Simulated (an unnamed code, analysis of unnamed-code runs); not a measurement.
# Local vibrational mode of the U centre (hydride ion on a halide site) in CsI (PBE)

Aim: the local vibrational mode of the U centre (hydride ion on a halide site) in CsI, to be set beside the measurement. Set-up: PBE, 54-site cell, PBE lattice, 420 eV, k: the single point 1/4 1/4 1/4, anharmonic cut along the mode. The model is a cell of 54 host atoms with 1 I taken out and 1 H put in. The frequencies come from force constants among the defect atom and its neighbours, with the masses of the isotopes named.

**The experiment.** Threefold local mode of H-: 283 cm⁻¹, by infrared absorption (4.2-77 K) (quoted in “Electronic Absorption and Internal and External Vibrational Data of Atomic and Molecular Ions Doped in Alkali Halide Crystals (NSRDS-NBS 52)”, 1974, S. C. Jain, A. V. R. Warrier, S. K. Agarwal, quoting earlier work (1969)).

Main program and level: unnamed code; plane-wave PAW DFT, PBE; relaxation of all atoms of a defect supercell.

## 1. Starting point

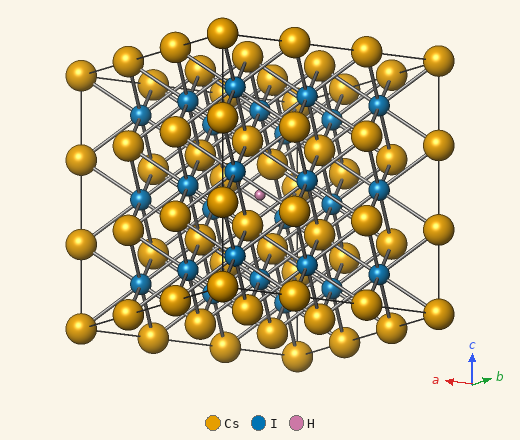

Start, viewed from a free direction; caesium orange, iodine blue, hydrogen pink. Some periodic images of atoms are drawn too.

The cell holds 54 atoms: 27 Cs, 26 I and 1 H. Its edges and angles: a = 13.998 Å, b = 13.998 Å, c = 13.998 Å, α = 90.0°, β = 90.0°, γ = 90.0°. It derives from CsI (space group Pm-3m). Nearest the centre at fractional (0.500, 0.500, 0.500): H28 at 0.00 Å, Cs53 at 4.04 Å, Cs35 at 4.04 Å, Cs51 at 4.04 Å, Cs47 at 4.04 Å, Cs29 at 4.04 Å, Cs33 at 4.04 Å, Cs45 at 4.04 Å.

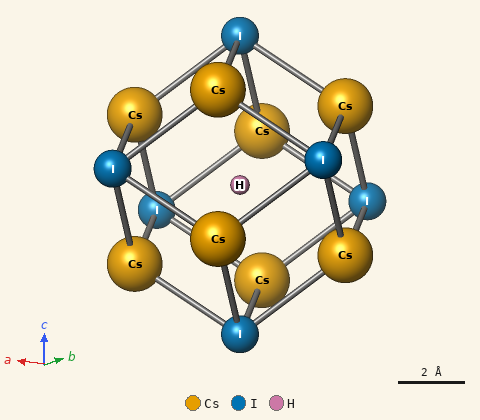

The atoms within 5 Å of the centre.

The host's primitive cell comes from a first run (plane-wave PAW DFT, PBE; relaxation of the host's cell and atoms): vectors of 4.666, 4.666 and 4.666 Å. That is 50.79 Å³ an atom, 6.7 % over the diffraction cell's volume. The supercell is built on it.

## 2. Relaxation, charge 0

Every later number rests on the structure around the defect, so the atoms are relaxed at the host's lattice first.

File relax/input.yaml:

```yaml
relax:
  f_tol: 0.01
  max_steps: 80
  escape_saddle: false
crystal:
  lattice:
    - [13.99806315, 0.0, 0.0]
    - [0.0, 13.99806315, 0.0]
    - [0.0, 0.0, 13.99806315]
  atoms:
    - { symbol: Cs, position: [0.0, 0.0, 0.0] }
    - { symbol: I, position: [0.166666667, 0.166666667, 0.166666667] }
    - { symbol: Cs, position: [0.0, 0.0, 0.333333333] }
    - { symbol: I, position: [0.166666667, 0.166666667, 0.5] }
    - { symbol: Cs, position: [0.0, 0.0, 0.666666667] }
    - { symbol: I, position: [0.166666667, 0.166666667, 0.833333333] }
    - { symbol: Cs, position: [0.0, 0.333333333, 0.0] }
    - { symbol: I, position: [0.166666667, 0.5, 0.166666667] }
    - { symbol: Cs, position: [0.0, 0.333333333, 0.333333333] }
    - { symbol: I, position: [0.166666667, 0.5, 0.5] }
    - { symbol: Cs, position: [0.0, 0.333333333, 0.666666667] }
    - { symbol: I, position: [0.166666667, 0.5, 0.833333333] }
    - { symbol: Cs, position: [0.0, 0.666666667, 0.0] }
    - { symbol: I, position: [0.166666667, 0.833333333, 0.166666667] }
    - { symbol: Cs, position: [0.0, 0.666666667, 0.333333333] }
    - { symbol: I, position: [0.166666667, 0.833333333, 0.5] }
    - { symbol: Cs, position: [0.0, 0.666666667, 0.666666667] }
    - { symbol: I, position: [0.166666667, 0.833333333, 0.833333333] }
    - { symbol: Cs, position: [0.333333333, 0.0, 0.0] }
    - { symbol: I, position: [0.5, 0.166666667, 0.166666667] }
    - { symbol: Cs, position: [0.333333333, 0.0, 0.333333333] }
    - { symbol: I, position: [0.5, 0.166666667, 0.5] }
    - { symbol: Cs, position: [0.333333333, 0.0, 0.666666667] }
    - { symbol: I, position: [0.5, 0.166666667, 0.833333333] }
    - { symbol: Cs, position: [0.333333333, 0.333333333, 0.0] }
    - { symbol: I, position: [0.5, 0.5, 0.166666667] }
    - { symbol: Cs, position: [0.333333333, 0.333333333, 0.333333333] }
    - { symbol: H, position: [0.5, 0.5, 0.5] }
    - { symbol: Cs, position: [0.333333333, 0.333333333, 0.666666667] }
    - { symbol: I, position: [0.5, 0.5, 0.833333333] }
    - { symbol: Cs, position: [0.333333333, 0.666666667, 0.0] }
    - { symbol: I, position: [0.5, 0.833333333, 0.166666667] }
    - { symbol: Cs, position: [0.333333333, 0.666666667, 0.333333333] }
    - { symbol: I, position: [0.5, 0.833333333, 0.5] }
    - { symbol: Cs, position: [0.333333333, 0.666666667, 0.666666667] }
    - { symbol: I, position: [0.5, 0.833333333, 0.833333333] }
    - { symbol: Cs, position: [0.666666667, 0.0, 0.0] }
    - { symbol: I, position: [0.833333333, 0.166666667, 0.166666667] }
    - { symbol: Cs, position: [0.666666667, 0.0, 0.333333333] }
    - { symbol: I, position: [0.833333333, 0.166666667, 0.5] }
    - { symbol: Cs, position: [0.666666667, 0.0, 0.666666667] }
    - { symbol: I, position: [0.833333333, 0.166666667, 0.833333333] }
    - { symbol: Cs, position: [0.666666667, 0.333333333, 0.0] }
    - { symbol: I, position: [0.833333333, 0.5, 0.166666667] }
    - { symbol: Cs, position: [0.666666667, 0.333333333, 0.333333333] }
    - { symbol: I, position: [0.833333333, 0.5, 0.5] }
    - { symbol: Cs, position: [0.666666667, 0.333333333, 0.666666667] }
    - { symbol: I, position: [0.833333333, 0.5, 0.833333333] }
    - { symbol: Cs, position: [0.666666667, 0.666666667, 0.0] }
    - { symbol: I, position: [0.833333333, 0.833333333, 0.166666667] }
    - { symbol: Cs, position: [0.666666667, 0.666666667, 0.333333333] }
    - { symbol: I, position: [0.833333333, 0.833333333, 0.5] }
    - { symbol: Cs, position: [0.666666667, 0.666666667, 0.666666667] }
    - { symbol: I, position: [0.833333333, 0.833333333, 0.833333333] }
basis:
  ecutwfc: 420
  xc_grid: 2
hamiltonian:
  xc: pbe
kpoints:
  mp_grid: { grid: [1, 1, 1], shift: [0.25, 0.25, 0.25] }
scf:
  occupations: { method: fermi_dirac, width: 0.01 }
  max_iter: 120
output:
  forces: true
checkpoint:
  write: "../relax.run"
  compress: false
  write_wavefunctions: true
  write_every: 100000
```

Command:

```console
dft run input.yaml --threads 32 --pin off --max-ram 84787MiB --backend cuda --events-out ev --progress --plain --runs-dir out --max-vram 78GiB
```

Numbers of over 12 decimals in the logs are rounded to 6 here.

Log:

```text
Engine: dft, aarch64-unknown-linux-gnu
[...]
Pseudopotential: Cs, paw, valence charge 9, recommended cutoff 420 eV (normal), Cs.paw
Pseudopotential: I, paw, valence charge 17, recommended cutoff 420 eV (normal), I.paw
Pseudopotential: H, paw, valence charge 1, recommended cutoff 420 eV (normal), H.paw
Functional definition: PBE
[...]
Crystal: 54 atoms, lattice volume = 2742.861 Å³
Basis set: ecut = 420 eV, 53715 PW (Γ), exchange–correlation on 192×192×192 points (8 copies of the dense FFT grid, shifted against one another)
Bands: 412, of which v1, the nominal top of the filled ones, is band 343 counted from 1 (342 counted from 0)
[...]
k-points: 1
[...]
Functional: x = pbe(κ = 0.804, μ = 0.219515), c = pbe(β = 0.066725)
SCF iter   1: F=—  HF=-348542.132752 eV  |Δ(HF+E_count)|=         —  Δρ=1.81e-3  dr2=4.03e-1  Hψ=2007
[...]
SCF iter   6: F=—  HF=-348542.057701 eV  |Δ(HF+E_count)|=   2.62e-6  Δρ=2.65e-6  dr2=3.22e-7  Hψ=676
SCF iter   7: F=-348542.057701 eV  HF=-348542.057701 eV  |Δ(HF+E_count)|=   1.16e-7  Δρ=8.28e-7  dr2=2.16e-8  Hψ=1316
SCF 3 converged in 7 iterations: F = -348542.057701 eV  dr2 = 2.16e-8
[...]
relax step   3: F+E_penalty+E_count = -348542.05770077 eV  Δ(F+E_penalty+E_count) = -2.177e-2 eV  max|allowed force component| = 6.414e-3 eV/Å  Δτ_max = 0.0735 Å  (7 SCF iters, accepted)
[...]
SCF converged after 7 iterations
Free energy (F): -348542.057701 eV
[...]
Fermi energy:    5.986493 eV
--- Per-component energies (eV) ---
[...]
--- Forces (eV/Å), atoms counted from 1 ---
[...]
--- Band table (eV) ---
[...]
--- Relaxed structure (3 steps of the walk, 3 accepted, 0 SCFs on fresh bases) ---
[...]
```

Wall time 4.1 s (1 × NVIDIA GB200 with 32 threads of Arm Neoverse V2, shared host); peak memory 2 GiB.

Step by step:

```csv
step,energy less that of the first step (eV),largest force component (eV/Å)
1,0.0000,0.0631
2,-0.0293,0.0390
3,-0.0511,0.0064
```

The atoms that moved most (Å):

```csv
atom,dx,dy,dz,length
Cs29,0.066,0.066,-0.066,0.115
Cs45,-0.066,0.066,0.066,0.115
Cs35,0.066,-0.066,-0.066,0.115
Cs51,-0.066,-0.066,0.066,0.115
Cs47,-0.066,0.066,-0.066,0.115
Cs33,0.066,-0.066,0.066,0.115
Cs27,0.066,0.066,0.066,0.114
Cs53,-0.066,-0.066,-0.066,0.114
```

Neighbours of H28 at the end:

```csv
atom,distance (Å)
Cs29,3.926
Cs35,3.926
Cs51,3.926
Cs47,3.926
Cs45,3.926
Cs33,3.926
Cs27,3.927
Cs53,3.927
```

Numbers from this step:

```
free energy : -348542.0577 eV
```

The relaxation ends 0.9 meV an atom lower, with a largest force component of 0.0064 eV/Å.

## 3. Local vibrational modes

A local mode lives on the defect and the atoms next to it, so only the sites listed in the input are displaced, which costs far fewer SCF runs than the whole cell would.

This step: plane-wave PAW DFT, PBE; finite-displacement force constants among the atoms nearest to a defect, the others at rest.

File modes/input.yaml:

```yaml
crystal:
  lattice:
    - [13.99806315, 0.0, 0.0]
    - [0.0, 13.99806315, 0.0]
    - [0.0, 0.0, 13.99806315]
  atoms:
    - { symbol: Cs, position: [0.0, 0.0, 0.0] }
    - { symbol: I, position: [0.167438526, 0.167438526, 0.167438526] }
[... 7 atom lines left out ...]
    - { symbol: I, position: [0.167950397, 0.500006897, 0.500006897] }
[... 16 atom lines left out ...]
    - { symbol: Cs, position: [0.338046568, 0.338046568, 0.338046568] }
    - { symbol: H, position: [0.5, 0.5, 0.5] }
    - { symbol: Cs, position: [0.338069499, 0.338069499, 0.661941942] }
[... 3 atom lines left out ...]
    - { symbol: Cs, position: [0.338069499, 0.661941942, 0.338069499] }
    - { symbol: I, position: [0.499993103, 0.832049603, 0.499993103] }
    - { symbol: Cs, position: [0.338058058, 0.661930501, 0.661930501] }
[... 9 atom lines left out ...]
    - { symbol: Cs, position: [0.661941942, 0.338069499, 0.338069499] }
    - { symbol: I, position: [0.832049603, 0.499993103, 0.499993103] }
    - { symbol: Cs, position: [0.661930501, 0.338058058, 0.661930501] }
[... 3 atom lines left out ...]
    - { symbol: Cs, position: [0.661930501, 0.661930501, 0.338058058] }
[... 1 atom line left out ...]
    - { symbol: Cs, position: [0.661953432, 0.661953432, 0.661953432] }
    - { symbol: I, position: [0.832561474, 0.832561474, 0.832561474] }
basis:
  ecutwfc: 420
  xc_grid: 2
hamiltonian:
  xc: pbe
kpoints:
  mp_grid: { grid: [1, 1, 1], shift: [0.25, 0.25, 0.25] }
scf:
  occupations: { method: fermi_dirac, width: 0.01 }
  max_iter: 120
output: {}
checkpoint:
  read: "../relax.run"
phonons:
  supercell: [1, 1, 1]
  displaced_sites: [26, 27, 28, 32, 34, 44, 46, 50, 52]
```

Log:

```text
[...]
Crystal: 54 atoms, lattice volume = 2742.861 Å³
Basis set: ecut = 420 eV, 53715 PW (Γ), exchange–correlation on 192×192×192 points (8 copies of the dense FFT grid, shifted against one another)
Bands: 412, of which v1, the nominal top of the filled ones, is band 343 counted from 1 (342 counted from 0)
[...]
k-points: 1
[...]
SCF iter   1: F=—  HF=-348542.057701 eV  |Δ(HF+E_count)|=         —  Δρ=8.32e-7  dr2=2.17e-8  Hψ=1491
[...]
SCF 1 converged in 5 iterations: F = -348542.057701 eV  dr2 = 9.32e-12
[...]
SCF 8 converged in 5 iterations: F = -348542.057701 eV  dr2 = 3.23e-12
[...]
SCF converged after 5 iterations
Free energy (F): -348542.057701 eV
[...]
the frequencies, the zero-point energy and the sums are of the block with the acoustic sum rule laid on its rows. Row sums over every site: 6.1e-4 eV/Å² at the most
  transpose residual: 2.4e-5 eV/Å²
  largest component of a force at the reference: 9.9e-4 eV/Å on a named site, 6.4e-3 eV/Å on a site at rest
  frequencies among the named sites at Γ of the cell (cm⁻¹): -32.36 -32.23 -32.23 19.26 25.33 25.33 25.34 35.21 35.21 36.43 36.43 36.43 39.71 39.71 39.71 44.71 44.71 44.72 47.68 48.21 48.22 48.22 55.68 55.68 185.48 185.70 185.70
  unstable modes among the named sites: 3
  frequencies as built, with no sum rule (cm⁻¹): -32.18 -32.06 -32.06 19.25 25.32 25.32 25.33 35.22 35.22 36.44 36.44 36.44 39.73 39.73 39.73 44.71 44.71 44.72 47.68 48.22 48.23 48.23 55.68 55.68 185.89 186.11 186.11
  zero-point energy: 0.086096 eV/cell   skipped modes (ω ≤ 0): 3, of them read as no rigid motion or as one in doubt: 3 (3.000e0 modes/cell left out, lowest -32.36 cm⁻¹)
  not written: the harmonic force-constant file, the file of eigenvectors (these modes' are written with the force constants), the density of states and the dispersion, which are of every site
[...]
[key lines of the parts left out:]
Fermi energy:    5.986463 eV
```

It took 6.5 s on 1 × NVIDIA GB200 with 32 threads; peak memory 2.6 GiB.

This step gave:

- free energy: -348542.0577 eV

The modes with the largest weight on the probed atoms (the light atom of a pair), for the masses of each isotope. Modes of the displaced atoms (local only where they lie over the host's phonons):

```csv
isotopes,mode (cm⁻¹),share of the defect atoms
H,185.7,0.924
H,185.7,0.924
H,185.5,0.924
D,136.2,0.865
D,136.2,0.865
D,136,0.864
```

## 4. Point 1 along the mode

A light atom samples the curved part of its well, so the energy is mapped along the mode and the one-dimensional Schrödinger equation solved on it.

This step: plane-wave PAW DFT, PBE; single point of a defect supercell.

File cut0/input.yaml:

```yaml
crystal:
  lattice:
    - [13.99806315, 0.0, 0.0]
    - [0.0, 13.99806315, 0.0]
    - [0.0, 0.0, 13.99806315]
  atoms:
    - { symbol: Cs, position: [0.0, 0.0, 0.0] }
    - { symbol: I, position: [0.167438526, 0.167438526, 0.167438526] }
[... 7 atom lines left out ...]
    - { symbol: I, position: [0.167950397, 0.500006897, 0.500006897] }
[... 16 atom lines left out ...]
    - { symbol: Cs, position: [0.337603946, 0.338267879, 0.338267879] }
    - { symbol: H, position: [0.571399683, 0.464300158, 0.464300158] }
    - { symbol: Cs, position: [0.338071872, 0.338735987, 0.661718578] }
[... 3 atom lines left out ...]
    - { symbol: Cs, position: [0.338071872, 0.661718578, 0.338735987] }
    - { symbol: I, position: [0.499993103, 0.832049603, 0.499993103] }
    - { symbol: Cs, position: [0.338504785, 0.66126164, 0.66126164] }
[... 9 atom lines left out ...]
    - { symbol: Cs, position: [0.662388669, 0.337400639, 0.337400639] }
    - { symbol: I, position: [0.832049603, 0.499993103, 0.499993103] }
    - { symbol: Cs, position: [0.661932873, 0.337834694, 0.662596989] }
[... 3 atom lines left out ...]
    - { symbol: Cs, position: [0.661932873, 0.662596989, 0.337834694] }
[... 1 atom line left out ...]
    - { symbol: Cs, position: [0.66151081, 0.662174743, 0.662174743] }
    - { symbol: I, position: [0.832561474, 0.832561474, 0.832561474] }
basis:
  ecutwfc: 420
  xc_grid: 2
hamiltonian:
  xc: pbe
kpoints:
  mp_grid: { grid: [1, 1, 1], shift: [0.25, 0.25, 0.25] }
scf:
  occupations: { method: fermi_dirac, width: 0.01 }
  max_iter: 120
output:
  forces: true
checkpoint:
  read: "../relax.run"
```

Log:

```text
Warning: checkpoint.read: the run can stay near the saved state's solution: 9 site(s) moved relative to the saved geometry (max |Δs| = 7.140e-2 fractional); the SCF starts from the saved state under ` [...]
[...]
Crystal: 54 atoms, lattice volume = 2742.861 Å³
Basis set: ecut = 420 eV, 53715 PW (Γ), exchange–correlation on 192×192×192 points (8 copies of the dense FFT grid, shifted against one another)
Bands: 397, of which v1, the nominal top of the filled ones, is band 343 counted from 1 (342 counted from 0)
[...]
SCF iter   2: F=—  HF=-348541.965484 eV  |Δ(HF+E_count)|=   5.75e-1  Δρ=2.30e-3  dr2=4.85e-1  Hψ=657
[...]
SCF iter   8: F=—  HF=-348541.877850 eV  |Δ(HF+E_count)|=   5.47e-6  Δρ=2.94e-6  dr2=3.18e-7  Hψ=694
SCF iter   9: F=-348541.877851 eV  HF=-348541.877851 eV  |Δ(HF+E_count)|=   3.87e-7  Δρ=8.78e-7  dr2=5.35e-8  Hψ=1327
SCF 1 converged in 9 iterations: F = -348541.877851 eV  dr2 = 5.35e-8
[...]
SCF converged after 9 iterations
Free energy (F): -348541.877851 eV
[...]
Fermi energy:    6.014982 eV
[...]
--- Forces (eV/Å), atoms counted from 1 ---
[...]
```

Elapsed: 2.6 s, on 1 × NVIDIA GB200 with 32 threads; peak memory 1.4 GiB; 5.4 s of CPU time.

Read from the output:

```yaml
free_energy: -348541.8779 eV
```

The series, run alike:

```csv
run,outcome,energy less the first (eV),moment (μB),time
point 1 along the mode,converged,0.0000,0.00,2.6 s
point 2 along the mode,converged,-0.1042,0.00,1.8 s
point 3 along the mode,converged,-0.1499,0.00,2.1 s
point 4 along the mode,converged,-0.1731,0.00,1.9 s
point 5 along the mode,converged,-0.1731,0.00,2.1 s
point 6 along the mode,converged,-0.1499,0.00,2.2 s
point 7 along the mode,converged,-0.1042,0.00,1.8 s
point 8 along the mode,converged,0.0000,0.00,1.9 s
point 9 along the mode,converged,0.2091,0.00,1.7 s
```

## 5. Anharmonic fundamental

Analysis of the runs above: one-dimensional Schroedinger equation on a polynomial through PBE energies along the local mode.

It gives:

```yaml
h: 202.7 cm⁻¹
d: 145.5 cm⁻¹
h_harmonic: 185.6 cm⁻¹
d_harmonic: 136.1 cm⁻¹
```

The energy by normal coordinate:

```csv
normal coordinate (amu½ Å),energy (eV)
-1.28,0.180
-0.94,0.0756
-0.64,0.0300
-0.32,0.00674
0.00,0
0.32,0.00674
0.64,0.0300
0.94,0.0756
1.28,0.180
1.62,0.389
```

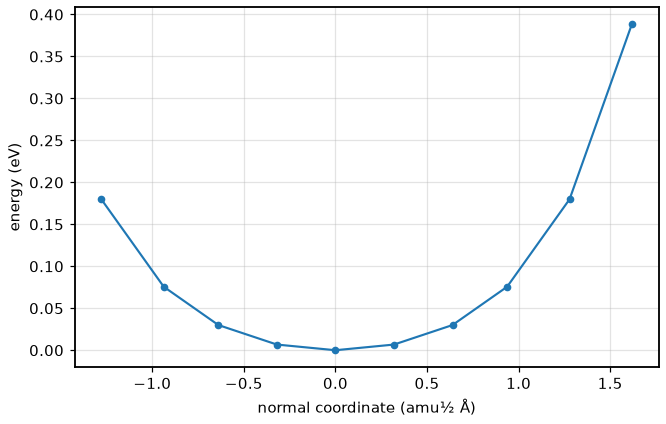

Energy against normal coordinate.

## 6. Outcome

```yaml
distance_from_the_defect_atom_to_its_nearest_neighbour: 3.926 Å
threefold_local_mode_of_h: 203 cm⁻¹
threefold_local_mode_of_d: 146 cm⁻¹
time_of_the_whole_chain: 30 s on 32 threads and a graphics card
```

In words: Threefold local mode of H-: computed 203 cm⁻¹, measured 283 cm⁻¹; 80 cm⁻¹ (28 %) below the measurement. The anharmonic cut moves the threefold local mode of H- from 186 to 203 cm⁻¹; a straight cut leaves out the coupling to the other modes. The ion's well is wide, so the mode is sensitive to the lattice constant, one possible source of the difference. Only the named neighbours move, so modes near the host's band are approximate.

[Logs are printed without paths, hosts, clocks, repeated set-up lines and the standing remarks that a program may print on its own settings, such as how far it seeks lower states.]

[Hosts, paths, dates, database ids (printed as entryN), source tags and the programs' standing remarks are cut or masked in the printed files.]

[For some hosts the program warned that the k-mesh of the response run may be too coarse for force constants and the static dielectric constant; such warnings are not shown here.]
